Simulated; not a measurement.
## Geometry relaxation, with input and output: Al4CN4 (part 1 of 3)

- system: Al4CN4 (slab, 9 atoms in the cell)
- method: DFT PBE, scalar-relativistic, plane waves, PAW, PAW set soft_1, spin-polarised

The structure derives from an entry of the Crystallography Open Database. The input holds or restrains some coordinates. Forces given for the steps count only the free coordinates. Figures and captions count atoms from 1; the log counts them from 0 in places.

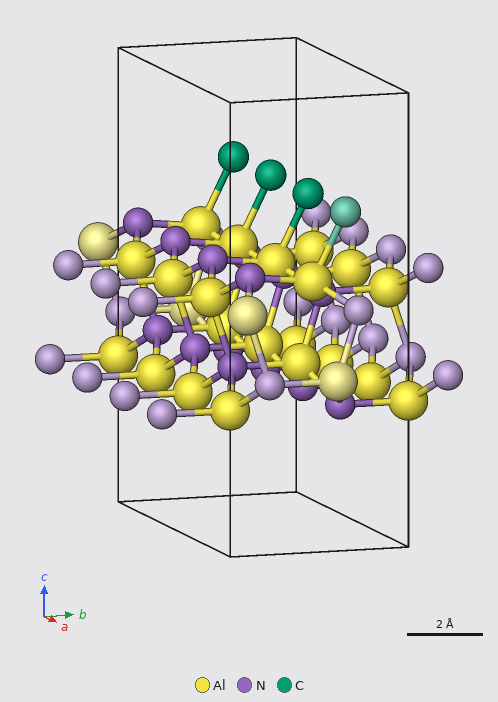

Fig. 1: The structure as given in the input (ball-and-stick view of the 3 × 1 repeat of the cell, with the vacuum cut short, seen slightly off an axis; neighbours outside the cell are drawn fainter). An atom can appear more than once, as a periodic image.

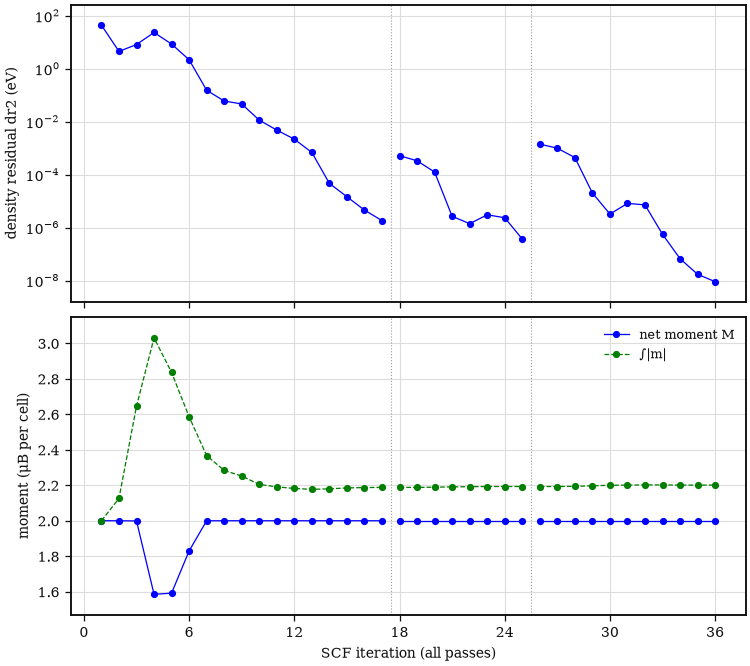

Fig. 2: Convergence of the self-consistent field: density residual dr2 and magnetic moment against the SCF iteration. The dotted lines part the SCF passes of the relaxation: geometry steps, rejected trials and re-solves on a re-selected basis. The passes take 17, 8 and 11 iterations. The net moment starts and ends at 2.0 μB per cell.

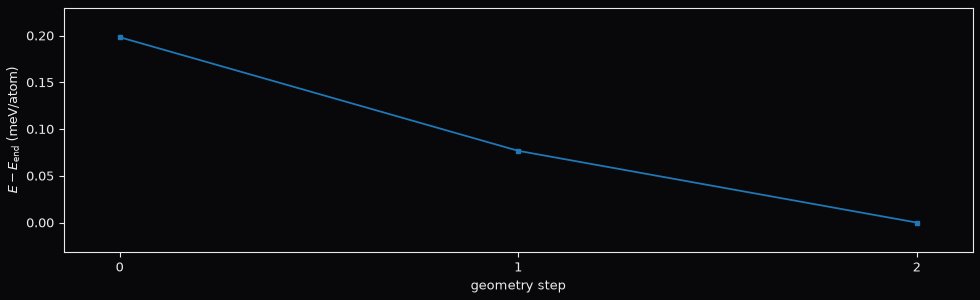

Fig. 3: Progress of the restrained relaxation, step by step (the first geometry is step 0 here and step 1 in the log).

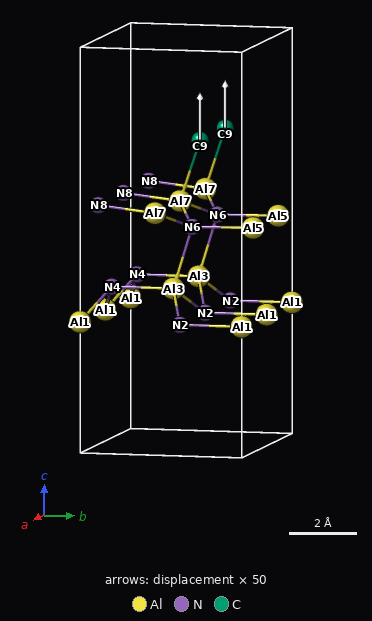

Fig. 4: The starting structure with the displacements as white arrows, magnified 50 times (ball-and-stick view of the 2 × 1 repeat of the cell, with the vacuum cut short, seen slightly off an axis). C9 moves most: 0.030 Å. Al and N stay in place. The cell doesn't change. Among the contacts that change: Al7–C9 2.127 → 2.154 Å. Over 2 geometry steps the energy falls by 0.2 meV per atom. The largest force component goes from 0.12 to 0.0021 eV/Å. (Atoms are counted from 1 in the order of the input.)

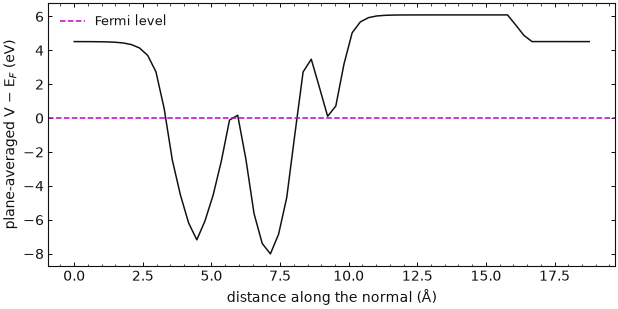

Fig. 5: Plane average of the electrostatic potential energy of an electron across the cell, from the Fermi level. The vacuum level lies 6.09 eV above the Fermi level on the upper side and 4.52 eV on the lower.

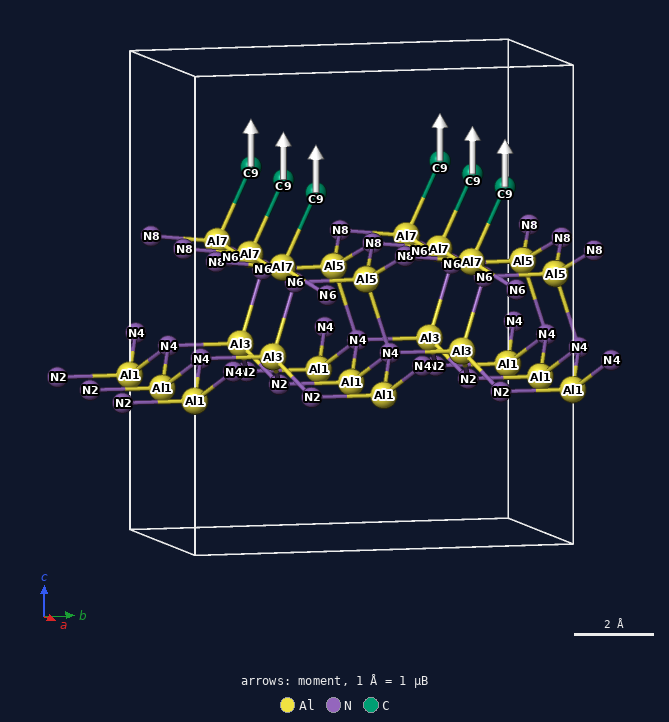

Fig. 6: Magnetic moments of the sites as white arrows (ball-and-stick view of the 2 × 2 repeat of the cell, with the vacuum cut short, seen slightly off an axis; bonded neighbours outside the cell are drawn too; atoms are numbered from 1 in the order of the input); small moments hardly show. The run is collinear, so the axis drawn is arbitrary. Site moments: C9 (1.25 μB); N6 (0.06 μB). They are counted near the atoms and needn't add up to the moment of the cell.

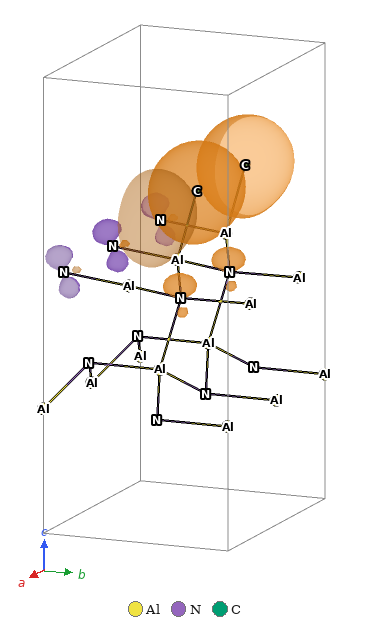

Fig. 7: Isosurfaces of the magnetisation density (up minus down) at +0.05 (orange) and −0.05 e/Å³ (purple), seen slightly off an axis. Sticks mark near contacts. The spin density sits on C: +1.3 μB in one cell of 9 atoms: a single local moment. The cell of the calculation (9 atoms) carries 2.0 μB net. Core electrons are frozen (PAW), so the fields are smoothed inside the atomic spheres.

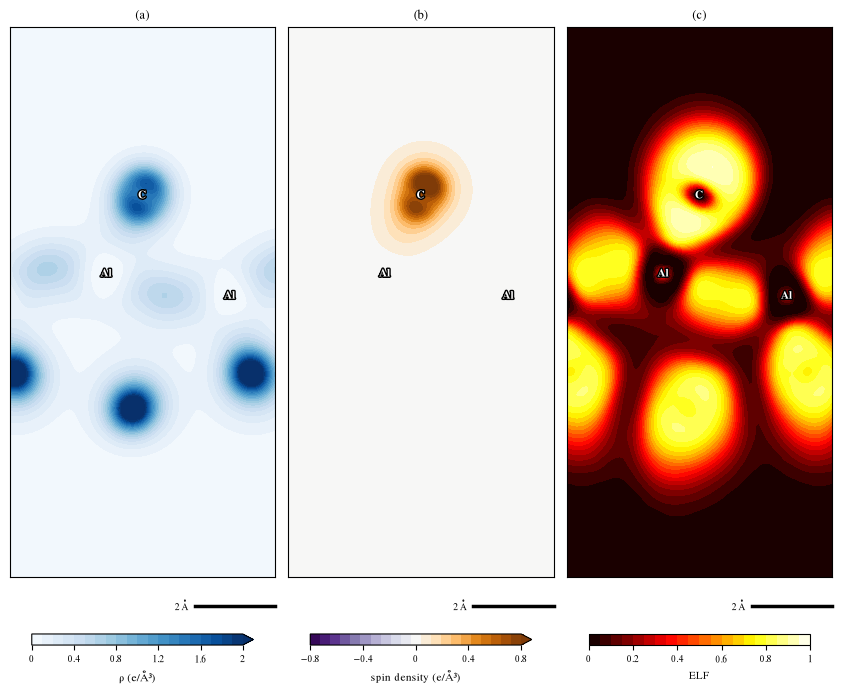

Fig. 8: (a) valence pseudo-density; (b) magnetisation density (up minus down); (c) electron localisation function on the (11̄0) plane of the calculation cell, a cut from vacuum to vacuum. The section cuts through Al and C sites. Al–C (2.15 Å): ρ at the midpoint is about 0.41 e/Å³; the ELF is about 0.90 at the midpoint. The density dies away to nearly zero in the vacuum. The spin density sits on C: +1.3 μB in one cell of 9 atoms: a single local moment. The cell of the calculation (9 atoms) carries 2.0 μB net.

The input that produced these results follows, with the program's output.

Input:
```yaml
crystal:
  lattice:
    - [3.1297683445, 0.0, 0.0]
    - [0.0, 5.0173032419, 0.0]
    - [0.0, 0.0, 19.0620320396]
  atoms:
    - { symbol: Al, position: [0.0, 0.998271495, 0.2098412169] }
    - { symbol: "N", position: [0.0, 0.616728505, 0.2098412169] }
    - { symbol: Al, position: [0.5, 0.498271495, 0.257238383] }
    - { symbol: "N", position: [0.5, 0.116728505, 0.257238383] }
    - { symbol: Al, position: [0.5, 0.9915197257, 0.3577010219] }
    - { symbol: "N", position: [0.5, 0.6143669392, 0.3564124135] }
    - { symbol: Al, position: [0.0, 0.4624332462, 0.386809753] }
    - { symbol: "N", position: [0.0, 0.1112303975, 0.3967065014] }
    - { symbol: C, position: [0.1666666667, 0.6112303975, 0.4876283528], spin: 2.0 }
basis:
  ecutwfc: 420
kpoints:
  mp_grid: { grid: [9, 6, 1] }
hamiltonian:
  xc: pbe
  pseudopotentials: { kind: paw, paw: { folder: soft_1 } }
scf:
  occupations: { method: gaussian, width: 0.05 }
output:
  forces: true
  eigenvalues: true
  populations: true
  write_density: true
  write_potential: true
  elf: true
  volumetric_format: npy
magnetization:
  spin_polarized: true
relax:
  adjacent_minimum: "off"
  f_tol: 0.025
  max_steps: 16
  constraints: [{ sites: [0, 1, 2, 3, 4, 5, 6, 7] }, { sites: [8], fix: xy }]
efield:
  axis: 3
  dipole_correction: true
  ramp_width: 0.04
```

Command:
```bash
dft run input.yaml --threads 2 --pin off --max-ram 6144MiB --backend cpu --events-out ev --progress --plain --runs-dir out
```

Log:
```
Engine: dft, aarch64-unknown-linux-gnu
Pseudopotentials: kind: paw
Pseudopotential: Al, paw, valence charge 3, recommended cutoff 420 eV (normal), [file]
Pseudopotential: N, paw, valence charge 5, recommended cutoff 420 eV (normal), [file]
Pseudopotential: C, paw, valence charge 4, recommended cutoff 420 eV (normal), [file]
Functional definition: PBE
  parameter kappa = 0.804
  parameter beta = 0.06672455060314922
  exchange = pbe_x(kappa = kappa, mu = beta*pi^2/3)
  correlation = pbe_c(beta = beta)
Crystal: 9 atoms, lattice volume = 299.331 Å³
Basis set: ecut = 420 eV, 5877 PW (Γ), exchange–correlation on 48×72×256 points (8 copies of the dense FFT grid, shifted against one another)
Bands: 28, of which v1, the nominal top of the filled ones, is band 18 counted from 1 (17 counted from 0)
Symmetry: 1 space group operations
k-points: 28 of 54 (time reversal used)
Non-local potential: Al, projectors of the file, l = 0: 2, l = 1: 2, l = 2: 1
Non-local potential: N, projectors of the file, l = 0: 2, l = 1: 2, l = 2: 1
Non-local potential: C, projectors of the file, l = 0: 2, l = 1: 2, l = 2: 1
PAW form: soft (Blöchl's): semilocal exchange-correlation on the pseudo side does not see the compensation charge
PAW one-centre angular grid: Al, 110 points (default); XC on 64 Gauss nodes
PAW one-centre angular grid: N, 110 points (default); XC on 64 Gauss nodes
PAW one-centre angular grid: C, 110 points (default); XC on 64 Gauss nodes
Initial density: superposition of atomic densities (neutral atoms: chi_scale 0, normalization atom)
Starting moments: Σ|m| = 2 μB on 1 of 9 sites
Initial wavefunctions: pseudopotential atomic-orbital guess
Functional: x = pbe(κ = 0.804, μ = 0.2195149727645171), c = pbe(β = 0.06672455060314922)
```

Cost: the PBE relaxation behind this (9 atoms in its input) took 4.1 min of wall time on 2 threads of Arm Neoverse N1, with a peak memory of 0.72 GiB. The host was shared, so the time is rough. The program was a development build.
